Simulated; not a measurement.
C₄H₆O: molecular dynamics

- system: C₄H₆O, SMILES CC=CC=O
- method: RKS revPBE-d3bjatm/def2-SVP

The geometry comes from this level: PBE0-D4/def2-TZVP.

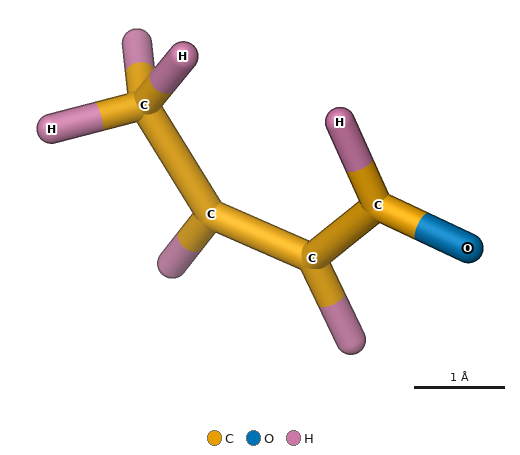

Fig. 1: The starting structure (stick view, seen at a tilt). Bond lengths as drawn: C–C 1.34 to 1.49 Å, C–H 1.09 to 1.11 Å and C–O 1.21 Å.

**Results in brief**

```tsv
quantity	value
outcome	finished
mean temperature over the second half	184 K
trajectory	30 steps, 30 fs
ensemble	nve
temperature in the input	300 K
time step	1 fs
potential energy (last step)	−6285.9693 eV
mean-field energy (last step)	−6285.4430 eV
dispersion energy (last step)	−0.5264 eV
SCF solution under orbital rotations (last step)	stable
largest force (length of the vector) (last step)	2.033 eV/Å
dipole moment (last step)	3.92 D
hardware	4 threads of Arm Neoverse V2, 23 GiB of memory available, shared host
wall time	24 s (CPU time 87 s)
peak memory	0.5 GiB
```

**Remarks**

So short a trajectory is not equilibrated.

**Input file**
```yaml
crystal:
  periodic: [false, false, false]
  atoms:
    - {symbol: C, position_ang: [-1.019181, -0.502836, 0.949961]}
    - {symbol: C, position_ang: [0.335649, 0.096841, 0.823107]}
    - {symbol: C, position_ang: [0.990597, 0.440919, -0.290841]}
    - {symbol: C, position_ang: [0.481167, 0.288302, -1.652046]}
    - {symbol: O, position_ang: [1.106459, 0.611819, -2.633506]}
    - {symbol: H, position_ang: [-1.655778, 0.142163, 1.563826]}
    - {symbol: H, position_ang: [-1.518082, -0.669576, -0.002502]}
    - {symbol: H, position_ang: [-0.954585, -1.460090, 1.476901]}
    - {symbol: H, position_ang: [0.846361, 0.270499, 1.768477]}
    - {symbol: H, position_ang: [1.984349, 0.872872, -0.223520]}
    - {symbol: H, position_ang: [-0.531655, -0.148014, -1.759158]}
basis:
  gaussian: {orbitals: def2-SVP}
hamiltonian: {xc: {name: revPBE}, dispersion: d3bjatm}
md: {timestep: 1 fs, n_steps: 30, ensemble: nve, temperature: 300, initial_velocities: maxwell_boltzmann, seed: 907}
```

Launch command:
```bash
dft run in.yaml --threads 4 --pin off --events-out ev --progress --plain --max-ram 10444MiB
```

**The program's output**
```
Functional definition: revPBE
  name "revPBE"
  cite "Zhang & Yang, Phys. Rev. Lett. 80, 890 (1998) doi:10.1103/PhysRevLett.80.890"
  cite "Perdew, Burke & Ernzerhof, Phys. Rev. Lett. 77, 3865 (1996) doi:10.1103/PhysRevLett.77.3865"
  parameter kappa = 1.245
  parameter beta = 0.06672455060314922
  exchange = pbe_x(kappa = kappa, mu = beta*pi^2/3)
  correlation = pbe_c(beta = beta)
1123 factors; their error is unknown
mean field evaluation 1: about -6276.8152 eV, gradient 6.0e1 eV
mean field evaluation 2: about -6267.0450 eV, gradient 8.9e1 eV
mean field evaluation 4: about -6285.6080 eV, gradient 6.1e0 eV
mean field evaluation 8: about -6285.6905 eV, gradient 3.0e-1 eV
mean field evaluation 16: about -6285.6341 eV, gradient 3.3e-4 eV
mean field -6285.63409661 eV, -230.9927924947 hartree, gradient 1.4e-5 eV, S^2 0.000000; 0 other end points of the search recorded, 0 dependent functions left out
the calculation of the forces begins
reference -6285.63413238 eV, -230.9927938092 hartree; 19, 19 occupied and 81, 81 virtual orbitals, 1123 factors
md step     0: t =     0.00 fs  T =   300.0 K  F+E_penalty+E_count = -6286.17371195 eV  E_kin = 0.349002 eV  conserved = -6285.82470995 eV  (29 SCF iters)
these checks for a lower state are left out or cut short: starts, cluster_reference, orbital_swaps, neighbouring_geometries, increment
1123 factors; their error is unknown
mean field -6285.60532122 eV, -230.9917350185 hartree, gradient 8.1e-6 eV, S^2 0.000000; 0 other end points of the search recorded, 0 dependent functions left out
the calculation of the forces begins
reference -6285.60535719 eV, -230.9917363402 hartree; 19, 19 occupied and 81, 81 virtual orbitals, 1123 factors
md step     1: t =     1.00 fs  T =   276.9 K  F+E_penalty+E_count = -6286.14382855 eV  E_kin = 0.322075 eV  conserved = -6285.82175344 eV  (32 SCF iters, 3 dispersion substeps)
[... from here on the SCF iterations and repeated set-up lines of each step are left out, up to the last step ...]
md step     2: t =     2.00 fs  T =   229.5 K  F+E_penalty+E_count = -6286.08433327 eV  E_kin = 0.267000 eV  conserved = -6285.81733365 eV  (33 SCF iters, 3 dispersion substeps)
md step     3: t =     3.00 fs  T =   205.9 K  F+E_penalty+E_count = -6286.05715540 eV  E_kin = 0.239504 eV  conserved = -6285.81765105 eV  (33 SCF iters, 3 dispersion substeps)
md step     4: t =     4.00 fs  T =   207.5 K  F+E_penalty+E_count = -6286.06115015 eV  E_kin = 0.241433 eV  conserved = -6285.81971692 eV  (33 SCF iters, 3 dispersion substeps)
md step     5: t =     5.00 fs  T =   211.0 K  F+E_penalty+E_count = -6286.06571488 eV  E_kin = 0.245486 eV  conserved = -6285.82022876 eV  (33 SCF iters, 3 dispersion substeps)
md step     6: t =     6.00 fs  T =   205.4 K  F+E_penalty+E_count = -6286.05910114 eV  E_kin = 0.238979 eV  conserved = -6285.82012185 eV  (32 SCF iters, 3 dispersion substeps)
md step     7: t =     7.00 fs  T =   191.1 K  F+E_penalty+E_count = -6286.04213488 eV  E_kin = 0.222344 eV  conserved = -6285.81979137 eV  (33 SCF iters, 3 dispersion substeps)
md step     8: t =     8.00 fs  T =   175.2 K  F+E_penalty+E_count = -6286.02242093 eV  E_kin = 0.203832 eV  conserved = -6285.81858938 eV  (33 SCF iters, 3 dispersion substeps)
md step     9: t =     9.00 fs  T =   172.6 K  F+E_penalty+E_count = -6286.01881804 eV  E_kin = 0.200787 eV  conserved = -6285.81803075 eV  (34 SCF iters, 3 dispersion substeps)
md step    10: t =    10.00 fs  T =   187.6 K  F+E_penalty+E_count = -6286.03829698 eV  E_kin = 0.218211 eV  conserved = -6285.82008588 eV  (33 SCF iters, 3 dispersion substeps)
md step    11: t =    11.00 fs  T =   198.3 K  F+E_penalty+E_count = -6286.05251230 eV  E_kin = 0.230698 eV  conserved = -6285.82181476 eV  (34 SCF iters, 3 dispersion substeps)
md step    12: t =    12.00 fs  T =   189.2 K  F+E_penalty+E_count = -6286.03971787 eV  E_kin = 0.220120 eV  conserved = -6285.81959797 eV  (33 SCF iters, 3 dispersion substeps)
md step    13: t =    13.00 fs  T =   182.2 K  F+E_penalty+E_count = -6286.02949616 eV  E_kin = 0.211932 eV  conserved = -6285.81756372 eV  (33 SCF iters, 3 dispersion substeps)
md step    14: t =    14.00 fs  T =   197.1 K  F+E_penalty+E_count = -6286.04857481 eV  E_kin = 0.229306 eV  conserved = -6285.81926928 eV  (33 SCF iters, 3 dispersion substeps)
md step    15: t =    15.00 fs  T =   217.7 K  F+E_penalty+E_count = -6286.07411956 eV  E_kin = 0.253258 eV  conserved = -6285.82086176 eV  (33 SCF iters, 3 dispersion substeps)
md step    16: t =    16.00 fs  T =   224.1 K  F+E_penalty+E_count = -6286.08119664 eV  E_kin = 0.260735 eV  conserved = -6285.82046170 eV  (33 SCF iters, 3 dispersion substeps)
md step    17: t =    17.00 fs  T =   217.4 K  F+E_penalty+E_count = -6286.07262446 eV  E_kin = 0.252931 eV  conserved = -6285.81969356 eV  (30 SCF iters, 3 dispersion substeps)
md step    18: t =    18.00 fs  T =   207.3 K  F+E_penalty+E_count = -6286.06034275 eV  E_kin = 0.241202 eV  conserved = -6285.81914115 eV  (33 SCF iters, 3 dispersion substeps)
md step    19: t =    19.00 fs  T =   202.5 K  F+E_penalty+E_count = -6286.05450713 eV  E_kin = 0.235630 eV  conserved = -6285.81887693 eV  (33 SCF iters, 3 dispersion substeps)
md step    20: t =    20.00 fs  T =   205.5 K  F+E_penalty+E_count = -6286.05904277 eV  E_kin = 0.239100 eV  conserved = -6285.81994227 eV  (33 SCF iters, 3 dispersion substeps)
md step    21: t =    21.00 fs  T =   204.1 K  F+E_penalty+E_count = -6286.05896199 eV  E_kin = 0.237452 eV  conserved = -6285.82150976 eV  (33 SCF iters, 3 dispersion substeps)
md step    22: t =    22.00 fs  T =   183.7 K  F+E_penalty+E_count = -6286.03443661 eV  E_kin = 0.213739 eV  conserved = -6285.82069747 eV  (33 SCF iters, 3 dispersion substeps)
md step    23: t =    23.00 fs  T =   156.6 K  F+E_penalty+E_count = -6285.99991970 eV  E_kin = 0.182196 eV  conserved = -6285.81772395 eV  (33 SCF iters, 3 dispersion substeps)
md step    24: t =    24.00 fs  T =   154.6 K  F+E_penalty+E_count = -6285.99720190 eV  E_kin = 0.179809 eV  conserved = -6285.81739272 eV  (33 SCF iters, 3 dispersion substeps)
md step    25: t =    25.00 fs  T =   179.8 K  F+E_penalty+E_count = -6286.02970005 eV  E_kin = 0.209134 eV  conserved = -6285.82056629 eV  (33 SCF iters, 3 dispersion substeps)
md step    26: t =    26.00 fs  T =   197.1 K  F+E_penalty+E_count = -6286.05155689 eV  E_kin = 0.229289 eV  conserved = -6285.82226814 eV  (33 SCF iters, 3 dispersion substeps)
md step    27: t =    27.00 fs  T =   183.4 K  F+E_penalty+E_count = -6286.03441854 eV  E_kin = 0.213375 eV  conserved = -6285.82104396 eV  (33 SCF iters, 3 dispersion substeps)
md step    28: t =    28.00 fs  T =   150.1 K  F+E_penalty+E_count = -6285.99344701 eV  E_kin = 0.174598 eV  conserved = -6285.81884906 eV  (33 SCF iters, 3 dispersion substeps)
md step    29: t =    29.00 fs  T =   124.9 K  F+E_penalty+E_count = -6285.96233887 eV  E_kin = 0.145334 eV  conserved = -6285.81700459 eV  (33 SCF iters, 3 dispersion substeps)
these checks for a lower state are left out or cut short: starts, cluster_reference, orbital_swaps, neighbouring_geometries, increment
1123 factors; their error is unknown
mean field -6285.44292307 eV, -230.9857669965 hartree, gradient 8.5e-6 eV, S^2 0.000000; 0 other end points of the search recorded, 0 dependent functions left out
the calculation of the forces begins
reference -6285.44295909 eV, -230.9857683204 hartree; 19, 19 occupied and 81, 81 virtual orbitals, 1123 factors
1123 factors; their error is unknown
mean field evaluation 256: about -6285.4330 eV, gradient 5.2e0 eV
mean field -6285.44292307 eV, -230.9857669965 hartree, gradient 1.6e-5 eV, S^2 0.000000; 1 other end points of the search recorded, 0 dependent functions left out
the calculation of the forces begins
reference -6285.44295909 eV, -230.9857683204 hartree; 19, 19 occupied and 81, 81 virtual orbitals, 1123 factors
md step    30: t =    30.00 fs  T =   130.8 K  F+E_penalty+E_count = -6285.96929239 eV  E_kin = 0.152151 eV  conserved = -6285.81714152 eV  (29 SCF iters, 3 dispersion substeps)
```

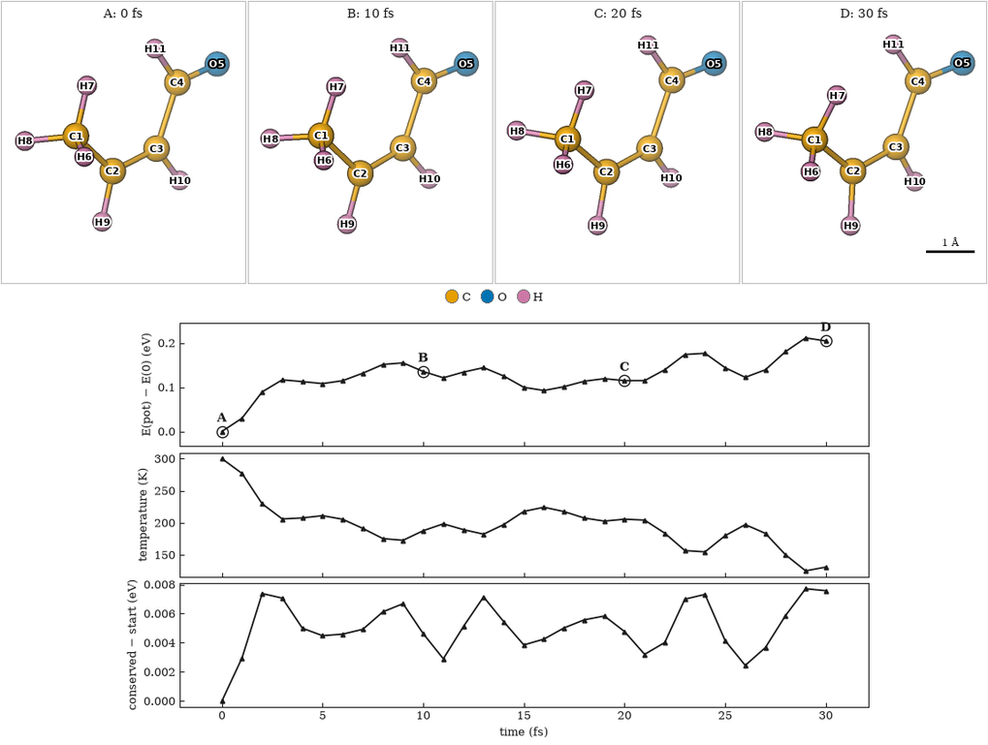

Fig. 2: Frames of the molecular dynamics (ball-and-stick, seen at a tilt) above the curves, on which the letters mark them. The trajectory kept here has 31 frames over 30 fs. The temperature starts at 300 K, ranges from 125 to 300 K and averages 184 K over the second half. The potential energy ends 0.204 eV above its first value. The conserved quantity stays within 0.0077 eV. After an unweighted best fit of the last frame on the first, the root-mean-square displacement is 0.22 Å, and H7 has moved furthest (0.40 Å).

```
Total energy: -6285.96932842 eV, -231.0051120363 hartree
Atom 0 at    -1.043846    -0.502771     1.049885 Å, force     0.036739    -1.139462     0.014974 eV/Å
Atom 1 at     0.282004     0.103799     0.844778 Å, force     1.325232     1.195099     0.640193 eV/Å
Atom 2 at     0.957505     0.407476    -0.302622 Å, force    -0.710776    -0.618051     0.135125 eV/Å
Atom 3 at     0.536518     0.239166    -1.697811 Å, force    -0.271576     0.413660    -1.693416 eV/Å
Atom 4 at     1.147012     0.669815    -2.704357 Å, force    -0.689757    -0.734420     1.766054 eV/Å
Atom 5 at    -1.516164    -0.046279     1.926684 Å, force    -0.274370    -0.050240     0.405426 eV/Å
Atom 6 at    -1.707583    -0.336924     0.182415 Å, force    -0.076128    -0.409014    -0.071056 eV/Å
Atom 7 at    -0.864524    -1.624637     1.265603 Å, force    -0.581500     1.108009    -0.255452 eV/Å
Atom 8 at     0.841655     0.467801     1.782332 Å, force    -0.675645    -0.738803    -0.855358 eV/Å
Atom 9 at     1.928653     0.805218    -0.126303 Å, force     1.316534     0.756587    -0.215238 eV/Å
Atom 10 at    -0.487198    -0.277540    -1.845349 Å, force     0.601248     0.216635     0.128749 eV/Å
Dipole moment:    -0.320816    -0.201901     0.721622 e Å
```

**Trajectory as extended XYZ (Å, eV, eV/Å), 9 of the 31 frames kept, from step=0 to step=30**
```
11
Properties=species:S:1:pos:R:3:forces:R:3 step=0 time_fs=0.0 energy=-6286.17371 temperature=300.0
C    -1.0192   -0.5028    0.9500    0.1307   0.0595  -0.0428
C     0.3356    0.0968    0.8231   -0.4539  -0.2343   0.6191
C     0.9906    0.4409   -0.2908    0.1952   0.1164  -0.5439
C     0.4812    0.2883   -1.6520   -0.2570  -0.1424   0.6592
O     1.1065    0.6118   -2.6335    0.8454   0.4395  -1.3857
H    -1.6558    0.1422    1.5638   -0.3445   0.3022   0.3298
H    -1.5181   -0.6696   -0.0025   -0.2730  -0.0934  -0.4836
H    -0.9546   -1.4601    1.4769    0.0002  -0.4859   0.2872
H     0.8464    0.2705    1.7685    0.2716   0.0928   0.5446
H     1.9843    0.8729   -0.2235    0.5462   0.2364   0.0050
H    -0.5317   -0.1480   -1.7592   -0.6610  -0.2906   0.0111
11
Properties=species:S:1:pos:R:3:forces:R:3 step=4 time_fs=4.0 energy=-6286.06115 temperature=207.5
C    -1.0455   -0.5196    0.9599    0.1816   1.3237   0.3328
C     0.3403    0.1214    0.8435   -0.8027  -0.8066  -0.4241
C     0.9950    0.4243   -0.2993    1.2163   1.1149   0.0824
C     0.4912    0.2875   -1.6735   -2.2326  -1.2744   1.7214
O     1.1121    0.6193   -2.6367    1.1528   0.6886  -2.1560
H    -1.6813    0.1400    1.6352    0.4001  -0.5730  -0.3325
H    -1.6031   -0.6083   -0.0059    0.3928  -0.1987   0.3943
H    -0.8975   -1.4849    1.4728   -0.3387  -0.2959  -0.0114
H     0.9138    0.2368    1.7668   -0.0663   0.1790   0.4854
H     2.0160    0.9351   -0.2391   -0.9279  -0.6857  -0.0715
H    -0.5805   -0.2151   -1.7585    1.0244   0.5281  -0.0208
11
Properties=species:S:1:pos:R:3:forces:R:3 step=8 time_fs=8.0 energy=-6286.02242 temperature=175.2
C    -1.0674   -0.5222    0.9739    1.6995  -0.2064   0.6606
C     0.3360    0.1360    0.8593    0.3991  -0.7970   0.0671
C     1.0104    0.4195   -0.3067   -1.6912  -0.0562   0.7162
C     0.4781    0.2732   -1.6761    0.9808   0.2282   0.0439
O     1.1272    0.6325   -2.6582   -0.3956  -0.1190   0.0366
H    -1.6659    0.0730    1.6758   -0.2496   0.1184   0.3673
H    -1.6407   -0.5771    0.0300    0.2432  -0.2346  -0.0190
H    -0.8906   -1.5465    1.4657   -0.4915   0.8712  -0.6354
H     0.9649    0.2308    1.8289   -1.1521   0.0726  -1.0972
H     1.9565    0.9196   -0.2624    1.1634   0.2845   0.0693
H    -0.5128   -0.2203   -1.7626   -0.5060  -0.1617  -0.2095
11
Properties=species:S:1:pos:R:3:forces:R:3 step=11 time_fs=11.0 energy=-6286.05251 temperature=198.3
C    -1.0715   -0.5237    0.9897    1.6131   1.0273   0.2002
C     0.3346    0.1401    0.8708   -0.6805  -0.9824  -1.9351
C     1.0120    0.4173   -0.3068   -1.2505   0.1518   0.8685
C     0.4732    0.2629   -1.6761    2.5405   1.0860  -1.1004
O     1.1372    0.6422   -2.6755   -1.2814  -0.6499   1.4388
H    -1.6680    0.0232    1.7304   -0.2421   0.2618   0.2749
H    -1.6422   -0.5759    0.0614   -0.0783  -0.0380  -0.4466
H    -0.9312   -1.5242    1.4060   -0.0052  -0.6189   0.1307
H     0.9041    0.2353    1.7888    0.1256   0.2987   0.7004
H     1.9870    0.9162   -0.2753    0.3179  -0.0965   0.0687
H    -0.4909   -0.2305   -1.7843   -1.0590  -0.4399  -0.2001
11
Properties=species:S:1:pos:R:3:forces:R:3 step=15 time_fs=15.0 energy=-6286.07412 temperature=217.7
C    -1.0615   -0.5143    1.0127   -0.0383   0.3987  -0.0758
C     0.3250    0.1347    0.8655   -0.4930  -0.7141  -0.5864
C     1.0026    0.4168   -0.2980    0.3201   0.5011   0.1390
C     0.4903    0.2589   -1.6888    0.2579   0.0775  -1.3218
O     1.1399    0.6497   -2.6867   -1.1367  -0.6760   1.6239
H    -1.6876   -0.0192    1.8198    0.4662  -0.1244  -0.6358
H    -1.6462   -0.5741    0.0621    0.1833   0.3016   0.3045
H    -0.9831   -1.5717    1.3428    0.3048  -0.0503   0.1402
H     0.8420    0.2818    1.8264    0.1304   0.2042   0.0398
H     2.0435    0.8895   -0.2821   -1.0679  -0.5367   0.1566
H    -0.5504   -0.2763   -1.8310    1.0733   0.6183   0.2159
11
Properties=species:S:1:pos:R:3:forces:R:3 step=19 time_fs=19.0 energy=-6286.05451 temperature=202.5
C    -1.0499   -0.5008    1.0340    0.0696  -1.6711  -0.7647
C     0.3092    0.1208    0.8525    0.4090   0.1758   1.5435
C     0.9932    0.4208   -0.2877   -1.3862  -0.6867  -0.8302
C     0.5126    0.2569   -1.7154   -0.4026  -0.1770   1.1760
O     1.1329    0.6514   -2.6839    0.4241   0.1583  -0.3244
H    -1.6544   -0.0668    1.8379   -0.0931   0.4160   0.2398
H    -1.6315   -0.5314    0.0929   -0.1410   0.2668   0.0153
H    -0.9905   -1.6255    1.3021    0.3141   1.1488  -0.0821
H     0.8027    0.3547    1.8723   -0.2998  -0.2527  -1.3674
H     1.9896    0.8039   -0.2641    1.1403   0.6240   0.2977
H    -0.4894   -0.2502   -1.8522   -0.0346  -0.0023   0.0965
11
Properties=species:S:1:pos:R:3:forces:R:3 step=22 time_fs=22.0 energy=-6286.03444 temperature=183.7
C    -1.0412   -0.5022    1.0445   -0.2956  -0.0799  -0.9054
C     0.2998    0.1109    0.8533   -0.1648   0.2487  -0.4459
C     0.9779    0.4198   -0.2860    0.1230  -0.3957  -0.8609
C     0.5266    0.2541   -1.7277   -0.1479  -0.0157   2.6879
O     1.1293    0.6531   -2.6825    1.4061   0.7195  -1.5899
H    -1.6286   -0.0699    1.8607   -0.0950   0.3621   0.3226
H    -1.6303   -0.4723    0.1222   -0.3962   0.1141  -0.3116
H    -0.9648   -1.5702    1.2667    0.2642  -0.6222   0.3019
H     0.7509    0.3914    1.7920    0.7824   0.1123   0.7398
H     2.0175    0.7816   -0.2234   -0.0562   0.3039   0.1439
H    -0.4368   -0.2250   -1.8571   -1.4201  -0.7472  -0.0824
11
Properties=species:S:1:pos:R:3:forces:R:3 step=26 time_fs=26.0 energy=-6286.05156 temperature=197.1
C    -1.0351   -0.5036    1.0491   -1.4017   0.2970  -0.2496
C     0.2864    0.1011    0.8497    0.7771   1.0481  -0.0234
C     0.9607    0.4145   -0.2926    1.4446  -0.0364  -0.2477
C     0.5402    0.2489   -1.7173   -1.6189  -0.4827   0.7242
O     1.1352    0.6608   -2.6924    0.6427   0.1629  -0.2570
H    -1.5944   -0.0398    1.9153    0.4015  -0.3337  -0.4414
H    -1.6702   -0.3840    0.1359    0.0841  -0.2969   0.3227
H    -0.9005   -1.5795    1.2574   -0.1896  -0.2767   0.1197
H     0.7787    0.4524    1.7742    0.2145  -0.3253   0.0976
H     2.0298    0.7871   -0.1571   -1.0843  -0.0303  -0.2850
H    -0.4999   -0.2637   -1.8664    0.7299   0.2739   0.2399
11
Properties=species:S:1:pos:R:3:forces:R:3 step=30 time_fs=30.0 energy=-6285.96929 temperature=130.8
C    -1.0438   -0.5028    1.0499    0.0367  -1.1395   0.0150
C     0.2820    0.1038    0.8448    1.3252   1.1951   0.6402
C     0.9575    0.4075   -0.3026   -0.7108  -0.6181   0.1351
C     0.5365    0.2392   -1.6978   -0.2716   0.4137  -1.6934
O     1.1470    0.6698   -2.7044   -0.6898  -0.7344   1.7661
H    -1.5162   -0.0463    1.9267   -0.2744  -0.0502   0.4054
H    -1.7076   -0.3369    0.1824   -0.0761  -0.4090  -0.0711
H    -0.8645   -1.6246    1.2656   -0.5815   1.1080  -0.2555
H     0.8417    0.4678    1.7823   -0.6756  -0.7388  -0.8554
H     1.9287    0.8052   -0.1263    1.3165   0.7566  -0.2152
H    -0.4872   -0.2775   -1.8453    0.6012   0.2166   0.1287
```
